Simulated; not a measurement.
## Single-point calculation, with input and output: LaNi2P2

LaNi2P2 (5 atoms in the cell), computed with DFT PBE, scalar-relativistic, plane waves, PAW, spin-polarised.

The structure derives from an entry of the Crystallography Open Database. Figures and captions count atoms from 1; the log counts them from 0 in places.

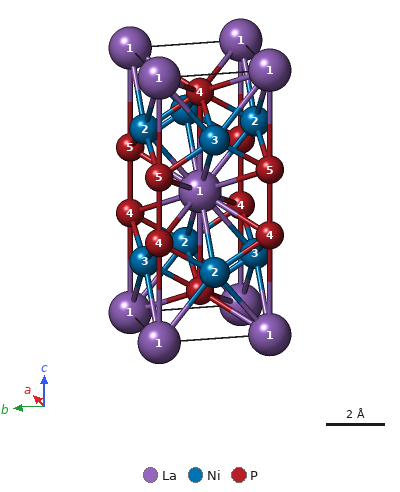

Fig. 1: The structure as given in the input (ball-and-stick view of the cell 2 times as large as that of the calculation, set on its symmetry axes, seen at an oblique angle; atoms are numbered from 1 in the order of the input). An atom can appear more than once, as a periodic image.

Input file
```yaml
crystal:
  lattice:
    - [4.007, 0.0, 0.0]
    - [0.0, 4.007, 0.0]
    - [-2.0035, -2.0035, 4.816]
  atoms:
    - { symbol: La, position: [0.0, 0.0, 0.0] }
    - { symbol: Ni, position: [0.25, 0.75, 0.5], spin: 2.0 }
    - { symbol: Ni, position: [0.75, 0.25, 0.5], spin: 2.0 }
    - { symbol: P, position: [0.376, 0.376, 0.752] }
    - { symbol: P, position: [0.624, 0.624, 0.248] }
magnetization:
  spin_polarized: true
basis:
  ecutwfc: 420
  fft_grid_basis: typed
kpoints:
  mp_grid: { grid: [10, 10, 10] }
hamiltonian:
  xc: pbe
  pseudopotentials: { kind: paw }
scf:
  occupations: { method: gaussian, width: 0.05 }
output:
  forces: true
  stress: true
  eigenvalues: true
  bader: true
  write_density: true
  volumetric_format: npy
  populations: true
  elf: true
```

Run on 2 threads of Arm Neoverse N1, 98 GiB of memory available, shared host.

Run as:
```bash
dft run input.yaml --threads 2 --pin off --max-ram 4096MiB --backend cpu --events-out ev --progress --plain --runs-dir out
```

The program's output
```
La: projections on atomic orbitals take those of the free atom [Kr 4d10] 4f0 5s2 5p6 5d1 6s2, of charge +0.00 (hamiltonian.pseudopotentials.projection_atoms); the dataset's partial waves leave at most 1.9e-5 of an orbital's norm unspanned inside its sphere
Engine: dft, aarch64-unknown-linux-gnu
Pseudopotentials: kind: paw
Pseudopotential: La, paw, valence charge 11, recommended cutoff 420 eV (normal), La.paw
Pseudopotential: Ni, paw, valence charge 18, recommended cutoff 420 eV (normal), Ni.paw
Pseudopotential: P, paw, valence charge 5, recommended cutoff 420 eV (normal), P.paw
Functional definition: PBE
  parameter kappa = 0.804
  parameter beta = 0.06672455060314922
  exchange = pbe_x(kappa = kappa, mu = beta*pi^2/3)
  correlation = pbe_c(beta = beta)
Crystal: 5 atoms, lattice volume = 77.326 Å³
Basis set: ecut = 420 eV, 1493 PW (Γ), exchange–correlation on 54×54×80 points (8 copies of the dense FFT grid, shifted against one another)
Bands: 37, of which v1, the nominal top of the filled ones, is band 29 counted from 1 (28 counted from 0)
Symmetry: 16 space group operations
Space group: I4/mmm (ITA 139), of the structure as read, at distance tolerance 4.3e-5 Å
Magnetic group: BNS 139.531 (UNI 1191), of the structure as read, at distance tolerance 4.3e-5 Å
k-points: 102 of 1000
Non-local potential: La, projectors of the file, l = 0: 3, l = 1: 2, l = 2: 2, l = 3: 3
Non-local potential: Ni, projectors of the file, l = 0: 3, l = 1: 2, l = 2: 3, l = 3: 1
Non-local potential: P, projectors of the file, l = 0: 2, l = 1: 2, l = 2: 2
PAW form: soft (Blöchl's): semilocal exchange-correlation on the pseudo side does not see the compensation charge
PAW one-centre angular grid: La, 590 points (default); XC on 64 Gauss nodes
PAW one-centre angular grid: Ni, 590 points (default); XC on 64 Gauss nodes
PAW one-centre angular grid: P, 110 points (default); XC on 64 Gauss nodes
Initial density: superposition of atomic densities (chi_scale 0.1, normalization cell, long waves kept (reshape's long-wave potential 0.00 eV rms))
Starting moments: Σ|m| = 4 μB on 2 of 5 sites
Initial wavefunctions: pseudopotential atomic-orbital guess
Functional: x = pbe(κ = 0.804, μ = 0.2195149727645171), c = pbe(β = 0.06672455060314922)
SCF iter   1: F=—  HF=-19448.809330 eV  |F-HF|=—  |Δ(HF+E_count)|=         —  Δρ=1.54e-1 (↑1.54e-1 ↓4.13e-2)  dr2=2.70e1  dr2_m=2.99e0  M=1.763 μB ∫|m|=2.452 μB  β_m=0.30  ethr=3.10e-3  ⟨swp⟩=6.1  Hψ=28823  notcnv=0
Mixer restart at iter 1: flushing history
preconditioner: auto → Kerker (q_TF=auto, 2.593 Å⁻¹)  [metal: Δε(μ)=0.004 eV  Ē_g=7.172 eV  σ=0.050 eV  W_gap=0.04  n_scr=30 (ndim 8)  ℏωp=26.4 eV  f_vac=0.000  D(μ)=3.49/eV (n_scr^D=32)]
spin=Collinear: Kerker preconditioning applied to the charge; magnetization (m = ρ↑ − ρ↓) channel mixes plain (no charge-response kernel on spin).
SCF iter   2: F=—  HF=-19442.186933 eV  |F-HF|=—  |Δ(HF+E_count)|=    6.62e0  Δρ=1.27e-1 (↑7.06e-2 ↓1.27e-1)  dr2=1.76e0  dr2_m=6.70e0  M=0.571 μB ∫|m|=1.026 μB  β_m=0.33  ethr=3.10e-3  ⟨swp⟩=4.0  Hψ=19197  notcnv=0  defer=647
SCF iter   3: F=—  HF=-19443.784560 eV  |F-HF|=—  |Δ(HF+E_count)|=    1.60e0  Δρ=7.98e-2 (↑7.03e-2 ↓7.98e-2)  dr2=3.61e-1  dr2_m=3.93e0  M=0.440 μB ∫|m|=0.834 μB  β_m=0.08  ethr=3.08e-3  ⟨swp⟩=2.2  Hψ=13486  notcnv=0  defer=694
SCF iter   4: F=—  HF=-19444.288194 eV  |F-HF|=—  |Δ(HF+E_count)|=   5.04e-1  Δρ=7.10e-2 (↑6.09e-2 ↓7.10e-2)  dr2=2.72e-1  dr2_m=3.04e0  M=0.346 μB ∫|m|=0.685 μB  β_m=0.25  ethr=6.34e-4  ⟨swp⟩=2.7  Hψ=9599  notcnv=0  defer=695
SCF iter   5: F=—  HF=-19445.708778 eV  |F-HF|=—  |Δ(HF+E_count)|=    1.42e0  Δρ=3.22e-2 (↑3.22e-2 ↓2.80e-2)  dr2=1.06e-1  dr2_m=6.33e-1  M=0.079 μB ∫|m|=0.257 μB  β_m=0.49  ethr=4.78e-4  ⟨swp⟩=4.8  Hψ=15416  notcnv=0  defer=704
SCF iter   6: F=—  HF=-19445.841332 eV  |F-HF|=—  |Δ(HF+E_count)|=   1.33e-1  Δρ=1.54e-2 (↑3.52e-3 ↓1.54e-2)  dr2=9.05e-2  dr2_m=5.17e-2  M=-0.032 μB ∫|m|=0.066 μB  β_m=0.75  ethr=1.87e-4  ⟨swp⟩=3.3  Hψ=15656  notcnv=0  defer=570
SCF iter   7: F=—  HF=-19445.884583 eV  |F-HF|=—  |Δ(HF+E_count)|=   4.33e-2  Δρ=1.71e-3 (↑1.71e-3 ↓1.05e-3)  dr2=4.69e-3  dr2_m=5.31e-4  M=-0.004 μB ∫|m|=0.008 μB  β_m=0.79  ethr=1.59e-4  ⟨swp⟩=3.5  Hψ=12456  notcnv=0  defer=570
SCF iter   8: F=—  HF=-19445.883113 eV  |F-HF|=—  |Δ(HF+E_count)|=   1.47e-3  Δρ=2.85e-3 (↑4.49e-4 ↓2.85e-3)  dr2=7.23e-3  dr2_m=1.21e-3  M=0.005 μB ∫|m|=0.012 μB  β_m=0.79  ethr=8.23e-6  ⟨swp⟩=2.4  Hψ=13810  notcnv=0  defer=594
SCF iter   9: F=—  HF=-19445.883593 eV  |F-HF|=—  |Δ(HF+E_count)|=   4.80e-4  Δρ=1.36e-3 (↑7.65e-4 ↓1.36e-3)  dr2=5.71e-4  dr2_m=7.53e-4  M=0.004 μB ∫|m|=0.009 μB  β_m=0.89  ethr=8.23e-6  ⟨swp⟩=2.0  Hψ=9824  notcnv=0  defer=594
SCF iter  10: F=—  HF=-19445.883561 eV  |F-HF|=—  |Δ(HF+E_count)|=   3.20e-5  Δρ=2.36e-4 (↑1.61e-4 ↓2.36e-4)  dr2=1.17e-5  dr2_m=2.62e-5  M=0.001 μB ∫|m|=0.002 μB  β_m=0.95  ethr=1.00e-6  ⟨swp⟩=2.0  Hψ=13179  notcnv=0  defer=596
SCF iter  11: F=—  HF=-19445.883565 eV  |F-HF|=—  |Δ(HF+E_count)|=   4.67e-6  Δρ=1.52e-4 (↑8.09e-5 ↓1.52e-4)  dr2=2.99e-5  dr2_m=1.05e-6  M=0.000 μB ∫|m|=0.000 μB  β_m=0.83  ethr=2.06e-8  ⟨swp⟩=2.0  Hψ=13104  notcnv=0  defer=596
SCF iter  12: F=—  HF=-19445.883562 eV  |F-HF|=—  |Δ(HF+E_count)|=   3.24e-6  Δρ=2.52e-5 (↑2.52e-5 ↓1.56e-5)  dr2=1.02e-6  dr2_m=2.15e-8  M=0.000 μB ∫|m|=0.000 μB  β_m=0.79  ethr=2.06e-8  ⟨swp⟩=2.0  Hψ=10377  notcnv=0  defer=596
SCF iter  13: F=—  HF=-19445.883562 eV  |F-HF|=—  |Δ(HF+E_count)|=   1.46e-8  Δρ=2.27e-6 (↑2.27e-6 ↓1.85e-6)  dr2=9.35e-9  dr2_m=4.17e-10  M=0.000 μB ∫|m|=0.000 μB  β_m=0.89  ethr=1.79e-9  ⟨swp⟩=2.0  Hψ=9881  notcnv=0  defer=596
SCF iter  14: F=-19445.883562 eV  HF=-19445.883562 eV  |F-HF|=3.65e-9  |Δ(HF+E_count)|=   3.17e-9  Δρ=1.38e-6 (↑1.19e-6 ↓1.38e-6)  dr2=4.69e-9  dr2_m=8.94e-12  M=0.000 μB ∫|m|=0.000 μB  ethr=1.64e-11  ⟨swp⟩=9.3  Hψ=32578  notcnv=0
SCF 1 converged in 14 iterations: F = -19445.883562 eV  dr2 = 4.69e-9
  greatest PAW one-centre occupation: 1.001 electrons in one spin orbital (limit 2), on the Ni atom at site 2 (counted from 0), in its partial waves of l = 1
```

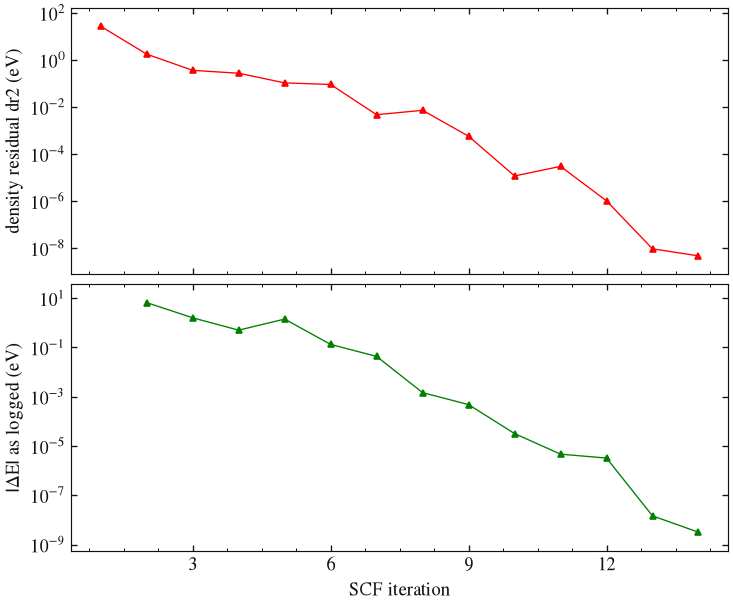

Fig. 2: Convergence of the self-consistent field: density residual dr2 and size of the energy change against the SCF iteration. The residual comes down, with one marked jump up, by a factor of about 2.5, at step 11.

```
WARN: the starting moments were not kept: the SCF closed with an absolute magnetisation of 3.2e-6 μB, where they sum to 4 μB in size (2 sites). That is at most 0.1 of that sum. Measured as dr2_m measures the in/out step, that magnetisation stands 4.1e-12 eV from none, at or under the dr2_threshold of 1.0e-7 eV: it is no larger than a step whose dr2_m would equal this threshold. The system may hold no moment; this SCF shows only that its start led to no more than that. To try another start: raise the starting moments (crystal.atoms[].spin, magnetization.per_species, magnetization.initial_magnetization, or on a non-collinear deck that types none of these the spinor_matrix: blocks that start its atoms; where the total moment is fixed, keep their sum and leave initial_magnetization as it is; typed ones take the place of any that the run laid by itself, positive ones on a crystal's lanthanoids without a Hubbard term where scf.initial_density.shell_occupations: [] is typed) or, if the notice of its spin-set hold's release reads "site moments contracting" or "site moments show no strong build", lengthen the hold (scf.mixing.spin_hold: { on: { confirm: 4 } }). Each may lead to a state that holds a moment. A second SCF, from the converged charge density, with the starting moments and any scf.initial_density.shell_occupations laid on it anew, would have followed, and was not run: the deck does not ask for one (magnetization.retry_lost_moments is false, the default). To let it run, set magnetization.retry_lost_moments: true and run the deck again, where that key's refused combinations let it; where memory then withholds it, that run's warning says so.
SCF converged after 14 iterations
Magnetization: 0.0000 μB (28.5000 up, 28.5000 down)
Absolute magnetization: 0.0000 μB (∫|ρ↑−ρ↓|, with the PAW one-centre terms)
Spin contamination: 0.0000 ħ² per cell (⟨S²⟩ above its minimum at these occupations)
Per-site moments (μB) at R_I (Å): [(-2.0112393120298034e-7, 1.2683646845786762), (6.81128988273158e-7, 0.9662467905728341), (6.811289884110219e-7, 0.9662467905728341), (2.3593167645254407e-7, 0.9662467905728341), (2.359316766385142e-7, 0.9662467905728341)]
Free energy (F): -19445.883562 eV
Harris-Foulkes:  -19445.883562 eV  (|F-HF|=3.65e-9)
Internal energy: -19445.880939 eV  (E = F + TS)
E sigma→0 (E₀):  -19445.882251 eV
Entropy (-TS):   -0.002623 eV (-0.525 meV/atom)
Fermi energy:    14.813021 eV
--- Per-component energies (eV) ---
  E_band       = -616.399422
  E_kinetic    = 908.821313
  E_local      = -9925.620873  (includes V_loc(G=0)·N_el)
  E_nonlocal   = 1440.751858
  E_hartree    = 4298.823695
  E_xc         = -436.132200
  E_vxc        = -493.621437  (∫ρ·V_xc dr)
  E_paw        = -9822.801905  (= ΣΔE_a)
  E_vpaw       = -1144.370402  (= ΣTr[D̂ρ^β])
  E_aug_tail   = 0.001042  (compensation charges beyond the density's cutoff)
  E_ewald      = -5909.723869
  E_smearing   = -0.002623  (= −TS)
  E_closure    = -0.000000  (closes the sum)
  Σ components = -19445.883562   (vs F -19445.883562, Δ=0.00e0)
--- Forces (eV/Å), atoms counted from 1 ---
  atom   1  La    -0.00000000     0.00000000     0.00000000
  atom   2  Ni     0.00000000     0.00000000     0.00000000
  atom   3  Ni     0.00000000     0.00000000     0.00000000
  atom   4  P      0.00000000     0.00000000    -0.68429389
  atom   5  P      0.00000000     0.00000000     0.68429389
  max |Σ_I F_I| component: 3.47e-18 eV/Å
--- Stress (GPa, compression-positive) ---
       -0.509535       0.000000       0.000000
        0.000000      -0.509535       0.000000
        0.000000       0.000000      -0.714467
  P = ⅓ Tr σ = -0.5778 GPa (-5.778 kbar)
--- Band table (eV; the first three rows and the last of 204) ---
  k-point 0 ↑: bands = ["-88.3807", "-88.3771", "-48.8782", "-48.8733", "-48.7697", "-48.7697", "-48.7444", "-48.7444", "-17.2885", "-1.2856", "-1.0249", "-1.0249", "1.6180", "5.1765", "7.6513", "10.8239", "10.8239", "11.2619", "11.2619", "11.8695", "12.1916", "12.8469", "12.9166", "13.2667", "13.2667", "13.3894", "13.7046", "14.0669", "14.8057", "14.8057", "16.6107", "17.4230", "17.5748", "17.6725", "17.6725", "17.7679", "18.0633"]
  k-point 1 ↑: bands = ["-88.3807", "-88.3771", "-48.8782", "-48.8733", "-48.7697", "-48.7697", "-48.7444", "-48.7444", "-17.2882", "-1.3165", "-1.0251", "-1.0251", "1.6918", "5.0038", "7.9044", "10.8162", "10.8162", "11.2397", "11.2397", "11.8737", "12.0833", "12.6402", "12.9573", "13.3031", "13.3031", "13.4501", "13.8870", "14.0668", "14.9054", "14.9054", "16.6220", "17.4252", "17.5474", "17.6704", "17.6704", "17.7494", "18.0417"]
  k-point 2 ↑: bands = ["-88.3807", "-88.3771", "-48.8782", "-48.8733", "-48.7697", "-48.7697", "-48.7444", "-48.7444", "-17.2871", "-1.3924", "-1.0258", "-1.0258", "1.8868", "4.6423", "8.4720", "10.7977", "10.7977", "11.1833", "11.1833", "11.8422", "11.8847", "12.3229", "13.0705", "13.4010", "13.4010", "13.4763", "14.0668", "14.2707", "15.1895", "15.1895", "16.6549", "17.3921", "17.4324", "17.6520", "17.6520", "17.6997", "17.7677"]
  k-point 101 ↓: bands = ["-88.3789", "-88.3789", "-48.8757", "-48.8757", "-48.7724", "-48.7724", "-48.7422", "-48.7422", "-17.2086", "-1.5397", "-1.5259", "-1.1249", "2.4615", "4.8552", "8.7916", "9.0053", "9.8470", "11.2280", "11.2504", "11.8988", "12.4681", "12.4740", "12.7469", "13.1540", "13.1610", "13.2308", "13.3795", "14.2072", "14.2261", "15.2133", "17.0698", "17.2036", "17.4632", "17.4675", "17.5967", "17.6806", "17.8201"]
--- Löwdin populations: 5 sites ---
  site symbol       q [e]    m [muB]
     0     La     11.1834    -0.0000
     1     Ni     17.4856     0.0000
     2     Ni     17.4856     0.0000
     3      P      5.1446     0.0000
     4      P      5.1446     0.0000
  spilling = 0.009755 (of n_electrons = 57.000000)
--- Bader charges: 5 sites ---
  site symbol  charge [e]  shift [e]    m [muB]
     0     La      1.4546     0.0000     0.0000
     1     Ni      0.0024     0.0054     0.0000
     2     Ni      0.0025     0.0054     0.0000
     3      P     -0.7297     0.0054     0.0000
     4      P     -0.7297     0.0054     0.0000
  estimated error of the sums over rays = 7.7e-4 e
```

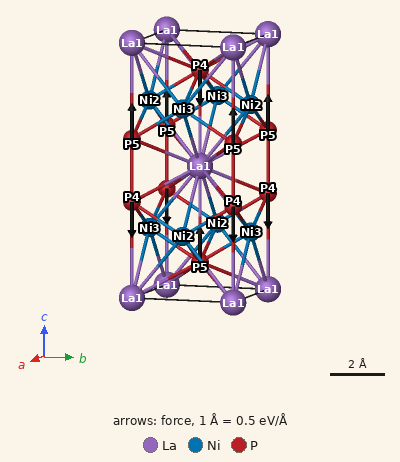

Fig. 3: Forces on the atoms as black arrows (ball-and-stick view of the cell 2 times as large as that of the calculation, set on its symmetry axes, seen slightly off an axis; atoms are numbered from 1 in the order of the input). The largest act on P4, P5 (0.68 eV/Å). The geometry is not a stationary point of this energy.

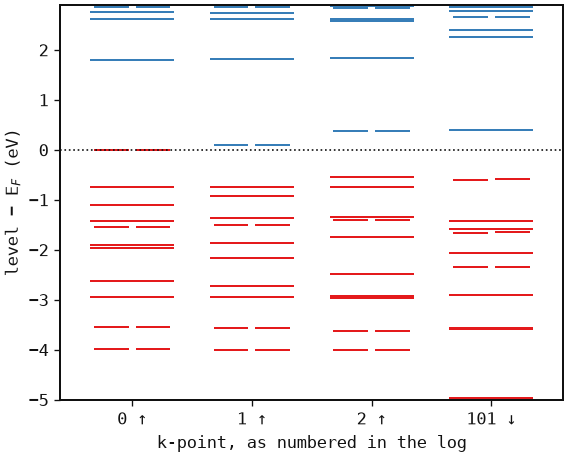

Fig. 4: Kohn–Sham levels near the Fermi level (dotted) at the few k-points that the log prints; levels within 0.02 eV of each other stand side by side. The system is metallic on the full mesh.

Key numbers

| quantity | value |
| --- | --- |
| outcome | converged |
| space group (tolerance 0.01 Å) | I4/mmm (139) |
| electrons treated | 57 |
| free energy | −19445.8836 eV |
| Fermi energy | 14.813 eV |
| gap on the k-point mesh | none (metallic) |
| net moment of the cell | 0.00 μB |
| integrated absolute moment | 0.00 μB |
| pressure | −0.58 GPa |
| largest force (length of the vector) | 0.684 eV/Å |
| wall time | 92 s (CPU time 3 min) |
| peak memory | 0.69 GiB |

Warnings of the run: some starting moments were not kept.
